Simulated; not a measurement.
# The band structure of CuI

CuI, tetragonal, space group P4/nmm (No. 129), with a = 4.090 Å and c = 6.551 Å. The plot shows bands computed with LDA (a plane-wave cutoff of 420 eV and 6 × 6 × 4 k-points). Dots are the computed points. Zero is the top of the valence band.

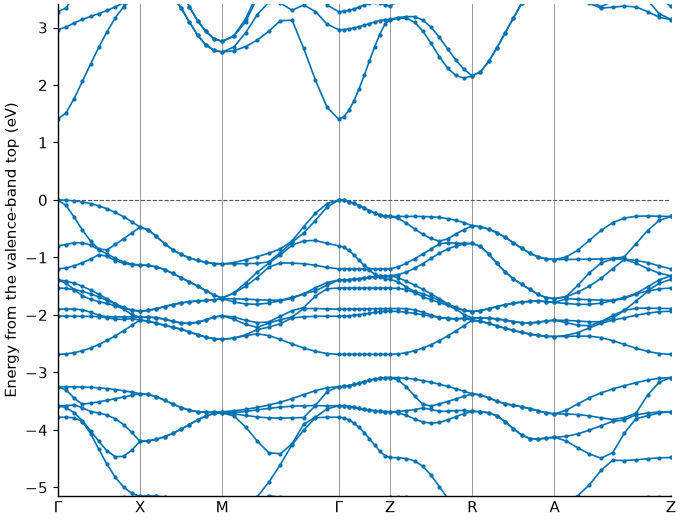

Both band edges lie at Γ on this path. The smallest gap on the path, 1.41 eV, is a vertical one to within 0.01 eV. The top valence bands (10 of them) reach down to −2.7 eV. Gaps from LDA tend to fall short of measured ones, often by a third or more. Spin–orbit coupling is left out; with I in the crystal it would split and shift some of these bands, gaps included. This is not the usual form of CuI, which has the space group F4̄3m.

The run (SCF and bands, LDA, CuI, 4 atoms, k-mesh 6×6×4, cutoff 420 eV) took 9.8 s on 4 threads of Arm Neoverse V2, shared host.
